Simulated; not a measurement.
# The substitutional impurity Sn_Ga in GaN (P6_3mc) at charge +1, part 2 of 2

One charge state (+1) of a substitutional impurity in GaN (P6_3mc), run in a cell of 72 host atoms with 1 Ga taken out and 1 Sn put in.

Plane-wave PAW DFT, r2SCAN; relaxation and single points of a defect supercell at fixed charge in a uniform background.

So far: Starting point; Geometry, r2SCAN.

### 3. Single point

Level of this step: plane-wave PAW DFT, r2SCAN; single point of a charged defect supercell on the structure relaxed with r2SCAN; PAW set soft_1.

The relaxed structure is kept and the sampling changed to a 2×2×2 shifted mesh. This run also reports how far each state near the gap is spread.

The sampling is now a 2×2×2 shifted mesh.

File qp1.point/input.yaml:

```yaml
crystal:
  checkpoint: "../qp1.relax.run"
  host: checkpoint
total_charge: 1
basis:
  ecutwfc: 500
  xc_grid: 2
hamiltonian:
  xc: r2scan
  pseudopotentials: { kind: paw, paw: { folder: soft_1 } }
kpoints:
  mp_grid: { grid: [2, 2, 2], shift: [0.5, 0.5, 0.5] }
scf:
  occupations: { method: fermi_dirac, width: 0.01 }
  max_iter: 80
output:
  forces: true
  eigenvalues: true
  charged_corrections:
    epsilon: [5.83, 5.83, 6.02]
    static_epsilon: [10.1, 10.1, 11.19]
    defect_position: [0.444444, 0.555556, 0.499553]
  eigenstates: { localisation: true }
  populations: true
  band_densities: [{ bands: [v1, v1] }, { bands: [c1, c1] }]
  write_density: true
  write_potential: true
  volumetric_format: npy
checkpoint:
  read: "../qp1.relax.run"
  write: "../qp1.point.run"
  compress: false
  write_wavefunctions: false
  write_every: 100000
```

The run is started by

```console
dft run input.yaml --threads 8 --pin off --max-ram 15073MiB --backend cpu --events-out ev --progress --plain --runs-dir out
```

Numbers of over 12 decimals in the logs are rounded to 6 here.

The program printed:

```text
[...]
crystal.checkpoint: the structure is that of <dir>, a `relax` run, at its step 4: its result, under r2scan at a charge of 1 e; 72 atoms read, 0 with a starting moment; crystal.structure_sha256 for this input is
[...]
Crystal: 72 atoms, lattice volume = 818.845 Å³
Basis set: ecut = 500 eV, 20899 PW (Γ), exchange–correlation on 144×144×160 points (8 copies of the dense FFT grid, shifted against one another)
Bands: 396, of which v1, the nominal top of the filled ones, is band 324 counted from 1 (323 counted from 0)
Symmetry: 1 space group operations
[...]
k-points: 4 of 8 (time reversal used)
[...]
Stability of the state it starts from, as read at its close in the unpolarized treatment: not read negative (Ritz values of 1 − χ₀K, real part plus size of imaginary part, from 1.1 to 1.3, by its mixing steps under no symmetry)
[...]
SCF iter   7: F=-152607.838546 eV  HF=-152607.838546 eV  |F-HF|=1.58e-8  |Δ(HF+E_count)|=   6.49e-8  Δρ=2.08e-6  dr2=3.04e-8  dr2_τ=1.77e-9  ethr=1.54e-11  ⟨swp⟩=9.0  Hψ=11666  notcnv=0
SCF 1 converged in 7 iterations: F = -152607.838546 eV  dr2 = 3.04e-8
[...]
SCF converged after 7 iterations
Free energy (F): -152607.838546 eV
[...]
Internal energy: -152607.838546 eV  (E = F + TS)
E sigma→0 (E₀):  -152607.838546 eV
Fermi energy:    11.120214 eV
[...]
--- Forces (eV/Å), atoms counted from 1 ---
  atom   1  Ga    -0.01063413     0.00244110     0.00149592
  atom   2  Ga     0.01127373    -0.00995015     0.00345437
  [... 7 atoms left out ...]
  atom  10  Ga     0.01202110    -0.00113396    -0.00565432
  atom  11  N      0.02903438     0.06053325    -0.01960217
  [... 14 atoms left out ...]
  atom  26  Ga     0.00297456     0.00221627    -0.00663131
  [... 7 atoms left out ...]
  atom  34  Sn     0.01367384    -0.00549930    -0.00884392
  atom  35  N      0.02247400    -0.01008931    -0.01227172
  atom  36  N     -0.01368970     0.00885315     0.01414682
  [... 3 atoms left out ...]
  atom  40  N     -0.00935496     0.00768910     0.01600035
  [... 2 atoms left out ...]
  atom  43  N     -0.03637530    -0.05619370    -0.01724552
  [... 14 atoms left out ...]
  atom  58  Ga    -0.00498825    -0.00819780    -0.00167938
  [... 14 atoms left out ...]
  max |Σ_I F_I| component: 7.22e-3 eV/Å
[...]
F Makov-Payne    = n/a  (the rows are of the electrons' constant alone; dft place-levels tells what screens the charge)
[...]
--- Band table (eV) ---
[...]
[... further k-points left out ...]
--- Löwdin populations: 72 sites ---
  site symbol       q [e]
     0     Ga     12.1379
     1     Ga     12.1506
  [... 7 atoms left out ...]
     9     Ga     12.1511
    10      N      5.8530
  [... 14 atoms left out ...]
    25     Ga     12.1508
  [... 7 atoms left out ...]
    33     Sn     12.4390
    34      N      5.8538
    35      N      5.8182
  [... 3 atoms left out ...]
    39      N      5.8524
  [... 2 atoms left out ...]
    42      N      5.8529
  [... 14 atoms left out ...]
    57     Ga     12.1509
  [... 14 atoms left out ...]
  spilling = 0.001762 (of n_electrons = 648.000000)
--- Band densities, each state counted as filled ---
  window                                       electrons  max residual (eV)  cut levels
  bands: [v1, v1]                               2.000000             3.1e-9           0
  bands: [c1, c1]                               2.000000             1.3e-4           0
```

Elapsed: 1.9 min, on 8 threads of Arm Neoverse V1, shared host; peak memory 7.4 GiB; 14 min of CPU time.

Under r2SCAN at a 2×2×2 shifted mesh the largest force component on this structure is 0.06 eV/Å.

From eigenstates.tsv, first k-point; energies on the run's zero. The participation number counts the atoms that a state is spread over, of 72; bands count from 0.

```tsv
spin	band	energy (eV)	occupation	participation	largest share on	share
both	318	8.971	2.00	38.0	N47	0.05
both	319	9.009	2.00	41.7	N39	0.05
both	320	9.046	2.00	46.8	N15	0.03
both	321	9.075	2.00	40.8	N31	0.04
both	322	9.289	2.00	46.3	N20	0.03
both	323	9.339	2.00	44.7	N55	0.04
both	324	13.256	0.00	31.6	Sn34	0.11
both	325	13.905	0.00	38.4	Sn34	0.09
both	326	14.290	0.00	60.1	N19	0.03
both	327	14.392	0.00	52.0	Sn34	0.05
both	328	14.510	0.00	64.6	Sn34	0.04
```

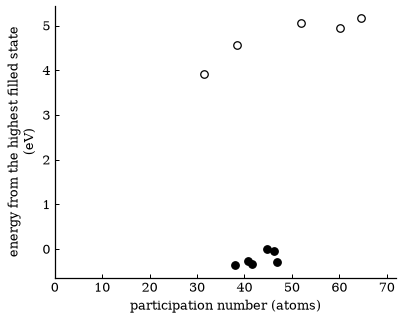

States next to the filling edge at the first k-point: energy against spread. Filled marks are occupied, open marks empty.

Under r2SCAN at the first k-point of a 2×2×2 shifted mesh, the highest filled state is spread over 45 of 72 atoms, and the lowest empty one, 3.92 eV above it, is spread over 32 of 72 atoms.

Löwdin populations of the atoms near the centre, and their excess over far atoms of the same element, which can also hold differences between inequivalent host sites (the log counts sites from 0):

```tsv
atom	distance from the centre (Å)	electrons	excess
Sn34	0.01	12.439	-
N35	2.04	5.854	0.040
N40	2.04	5.852	0.039
N11	2.04	5.853	0.040
N43	2.05	5.853	0.040
N36	3.21	5.818	0.005
Ga26	3.22	12.151	0.013
Ga2	3.22	12.151	0.013
```

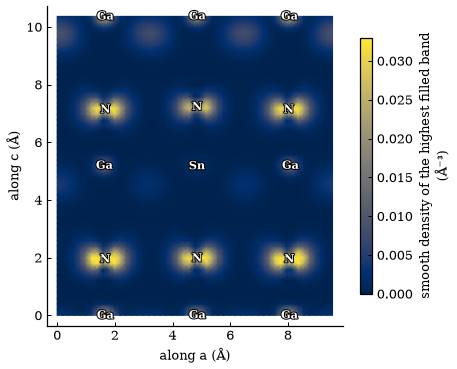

Smooth density of the highest filled band in the ac plane at fractional y = 0.556, through the centre, with atoms of Ga and N and Sn within 0.45 Å of it.

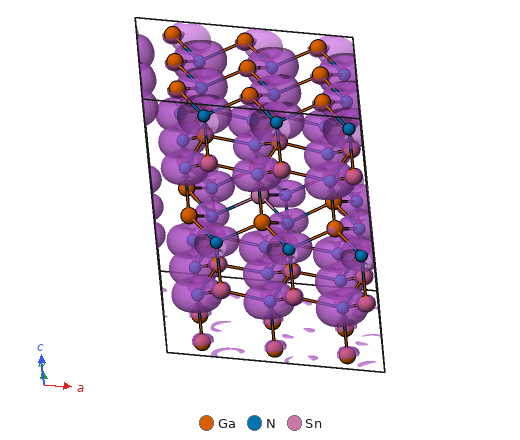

Surface of smooth density of the highest filled band = 0.0052 Å⁻³, which holds about 70 % of the integral of its size.

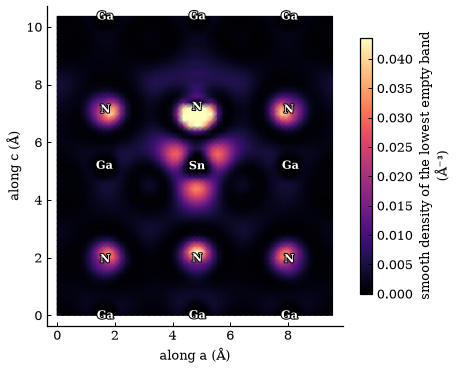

Smooth density of the lowest empty band in the ac plane at fractional y = 0.556, through the centre, with atoms of Ga and N and Sn within 0.45 Å of it.

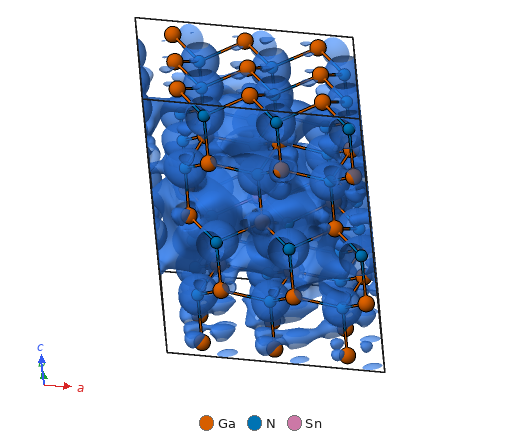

Surface of smooth density of the lowest empty band = 0.0021 Å⁻³, which holds about 70 % of the integral of its size.

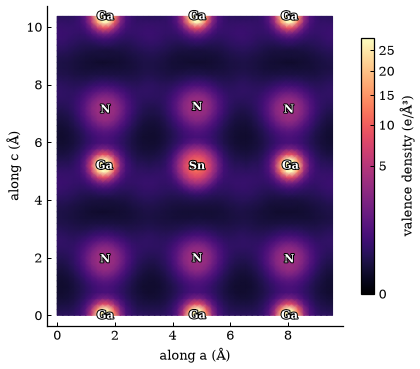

Valence density in the ac plane at fractional y = 0.556, through the centre, with atoms of Ga and N and Sn within 0.45 Å of it. It is the smooth field of the valence electrons, not physical close to the nuclei. The colour scale is stretched toward low values.

From the caveats of place-levels on the r2SCAN run of this state at a 2×2×2 shifted mesh, each cut to its opening words:

- charge +1: it parts from the run at its places by a charge that spreads by about 2.2 Å along one vector (1.4 Å or more is wide), by its potential at epsilon [5.83, 5.83, [...]

### 4. What came out

```json
{
  "charge": "+1",
  "total moment": "none, the run has no spin polarisation",
  "energy gained in the first finished relaxation of this state as set up": "2.56 eV, from the randomly displaced start",
  "largest displacement from the ideal sites": "0.10 Å",
  "neighbours of Sn34": "N 2.04, N 2.04, N 2.04, N 2.05, N 3.20, Ga 3.22, Ga 3.22, Ga 3.23, Ga 3.23, Ga 3.23, Ga 3.23, Ga 3.23, Ga 3.23, Ga 3.23 Å",
  "move of Sn34 off its site": "0.01 Å",
  "highest filled state at the first k-point": "spread over 45 of 72 atoms",
  "lowest empty state at the first k-point": "3.92 eV above it, spread over 32 of 72 atoms"
}
```

At charge +1 the cell relaxes by 2.56 eV from its start (a figure that depends in part on that start) in its first finished relaxation; after the last one (r2SCAN) atoms stand up to 0.10 Å from the ideal sites; at the first k-point the highest filled state is spread over 45 of 72 atoms and the lowest empty one lies 3.92 eV above it. place-levels (r2SCAN) holds charge +1 at 0 μB, and puts (+1/0) at 2.61 eV (with band filling) above the valence top, with a gap of 2.35 eV. The energy fell by 2.564 eV from the randomly displaced start; against the sites as typed, N43 ends farthest off, by 0.10 Å, once the mean shift is taken out. Against a neutral run at the same places, place-levels reads the difference in charge as wide (2.21 Å where it is widest against the cell, wide from 1.43 Å); the carrier so read can be that of either run. Limits: r2SCAN makes the gap too small and tends to spread out bound carriers; spin–orbit coupling, which can matter with heavy atoms, is left out.

[Logs are printed without paths, hosts, clocks, repeated set-up lines and the standing remarks that a program may print on its own settings, such as how far it seeks lower states.]

[Hosts, paths, dates, database ids (printed as entryN), source tags and the programs' standing remarks are cut or masked in the printed files.]

[A defect's name tells the site on which it was built; relaxed atoms can leave that site.]

[For some hosts the program warned that the k-mesh of the response run may be too coarse for force constants and the static dielectric constant; such warnings are not shown here.]
